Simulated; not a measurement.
# A wrong correction and its price: H_i in KBr

An H interstitial, placed behind a Br atom, on its antibonding side (H_i) in KBr (Fm3̄m), in a supercell of 54 atoms. The total energies were computed with PBEsol. The same total energies are turned into formation energies twice: with the image charges screened by the host's static dielectric constant, and with no screening of the image charge.

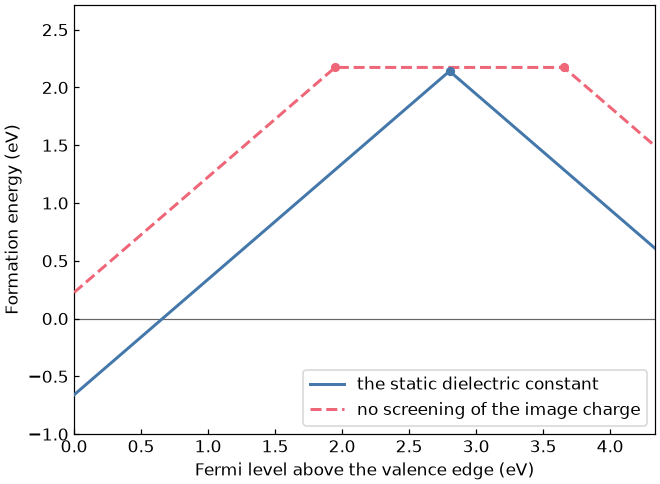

| charge state | static dielectric constant (eV) | no screening of the image charge (eV) | difference (eV) |
| --- | --- | --- | --- |
| +1 | −0.66 | 0.23 | 0.89 |
| 0 | 2.17 | 2.17 | 0.00 |
| −1 | 4.94 | 5.83 | 0.89 |

The image correction then takes the full Coulomb energy of point charges in vacuum; the state +1 shifts up by 0.89 eV, while the neutral one stays. The lowest states through the gap then read +1 → 0 → −1 in place of +1 → −1. Energies are for the Fermi level at the valence edge, with pure elements as references.

Measured cost of this study's runs, whether or not they are used above, all on 4 threads of Intel Xeon Platinum 8259CL at 2.50GHz (Skylake/Cascade Lake), shared host:

| run | level | formula | atoms | charge | k-mesh | cutoff | runs | wall time |
| --- | --- | --- | --- | --- | --- | --- | --- | --- |
| relaxation of atoms | PBEsol | K27HBr27 | 55 | -1 | 1×1×1 | 420 eV | 1 | 3.9 min |
| relaxation of atoms | PBEsol, spin-polarised | K27HBr27 | 55 | 0 | 1×1×1 | 420 eV | 1 | 11 min |
| relaxation of atoms | PBEsol | K27HBr27 | 55 | +1 | 1×1×1 | 420 eV | 1 | 3.3 min |
| SCF and bands | PBEsol | KBr | 2 | 0 | 3×3×3 | 420 eV | 1 | 0.89 s |
| SCF, from a saved state | PBEsol | K27HBr27 | 55 | -1 | 2×2×2 | 420 eV | 1 | 1.9 min |
| SCF, from a saved state | PBEsol, spin-polarised | K27HBr27 | 55 | 0 | 2×2×2 | 420 eV | 2 | 3.9 to 4.1 min each |
| SCF and fields at the nuclei, from a saved state | PBEsol, spin-polarised | K27HBr27 | 55 | 0 | 2×2×2 | 420 eV | 1 | 3.7 min |
| SCF, from a saved state | PBEsol | K27HBr27 | 55 | +1 | 2×2×2 | 420 eV | 1 | 1.8 min |
| SCF and bands | PBEsol | KBr | 2 | 0 | 6×6×6 | 420 eV | 1 | 1.1 s |
| place-levels (post-processing) | PBEsol | K27HBr27 | 55 | 0 | – | – | 1 | 0.41 s |
| place-levels (post-processing) (altered settings) | PBEsol | K27HBr27 | 55 | 0 | – | – | 1 | 0.41 s |

Each time is that of one step. Some steps read the files of earlier runs, which need not all be listed here.
